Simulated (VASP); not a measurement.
# Electronic density of states of Gd by spin

Gd (space group Fm3̄m, No. 225); a = 5.022 Å. A rev-vdW-DF2+U calculation with U = 5 eV on Gd f in VASP (11 × 11 × 11 k-points). The cell was relaxed with rev-vdW-DF2+U. Zero is the Fermi level. The minority spin is drawn downwards.

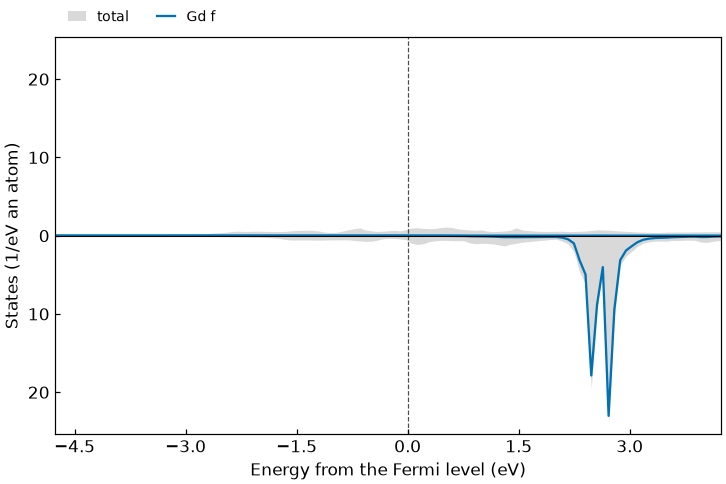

The two spins differ by 7.61 electrons an atom: a spin moment of 7.61 μB. At the Fermi level the majority spin has 0.82 and the minority spin 0.64 states per eV and atom. Centres of the Gd f states: −7.5 eV for the majority spin and 2.6 eV for the minority spin, so exchange and U together split them by 10.1 eV. Of the few simple magnetic orders tried, parallel moments have the lowest energy. That alone doesn't make Gd a ferromagnet, since spirals and orders with longer periods weren't among them. The curves by orbital count only what lies inside spheres round the atoms. Gd normally takes another structure (P6₃/mmc).

The underlying crystal structure is not the ambient form of Gd, or its cell was measured under non-ambient conditions.

Cost of the run (VASP, SCF and DOS, rev-vdW-DF2+U, spin-polarised, Gd, 1 atom, k-mesh 11×11×11, cutoff 450 eV): 2 min of wall time on 4 MPI ranks of AMD EPYC 7R43 (Zen 3), shared host.
